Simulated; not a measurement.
**InP (F-43m): how ε∞ follows the gap**

The empty bands of InP (F-43m) are shifted up rigidly by Δ, and ε∞ is computed for each shift.

The structure is cubic, space group F-43m (No. 216). The conventional cell has a = 5.861 Å, b = 5.861 Å, c = 5.861 Å, α = 90.00°, β = 90.00°, γ = 90.00°. Around In on site a lie 4 P at 2.54 Å. P on site c has 4 In at 2.54 Å as nearest neighbours.

Method: PBE, independent particles, k-mesh 8×8×8 with interpolation inside its cells, Gaussian parameter 0.1 eV.

Launch of the response step: `dft run input.yaml --threads 4 --pin off --max-ram 8192MiB --backend cpu --events-out ev --progress --plain --runs-dir out`. The series took 67 s in all, on 4 threads of Intel(R) Xeon(R) Processor @ 2.50GHz (Skylake/Cascade Lake) (shared host).

| Δ (eV) | ε∞ |
| --- | --- |
| 0.00 | 11.395 |
| 0.40 | 10.289 |
| 0.80 | 9.439 |
| 1.20 | 8.755 |
| 1.60 | 8.186 |
| 2.00 | ? |

With one effective transition at E₀ and fixed dipole strength, ε∞ − 1 = A/(E₀ + Δ), so 1/(ε∞ − 1) is linear in Δ.

Working, on the rows shown:

| x = Δ (eV) | y = 1/(ε∞ − 1) |
| --- | --- |
| 0 | 0.0962001 |
| 0.4 | 0.107654 |
| 0.8 | 0.118497 |
| 1.2 | 0.128949 |
| 1.6 | 0.139159 |

Means: x̄ = 0.8, ȳ = 0.11809. Σ(x − x̄)(y − ȳ) = 0.04289, Σ(x − x̄)² = 1.6. Slope = 0.04289 / 1.6 = 0.0268; intercept = ȳ − slope · x̄ = 0.096649. Turned back into ε∞, the line misses the rows shown by at most 0.048.

Fill in the last column of the withheld row.

At x = 2 the line gives y = 0.15026, that is 7.655. The run gave 7.704, so the extrapolation is off by 0.049, 1.3 % of the range in the table.

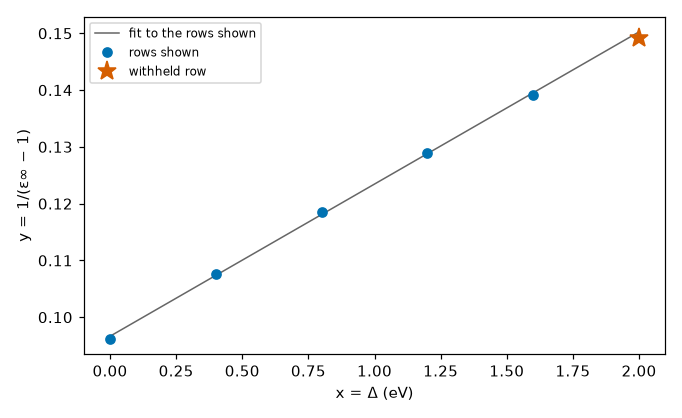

Refitted with all rows, the slope is 0.02641 and the intercept 0.096857. These give E₀ = intercept/slope = 3.7 eV, far above the least direct gap of 0.71 eV: most of the screening comes from transitions well over the edge. Over the first step ε∞ falls by 24 % per eV. The cell comes from an older database entry, whose edges can be off by a per cent or so. Excitons are left out and so are local fields; PBE gaps are as a rule too small. Spin-orbit coupling is left out.
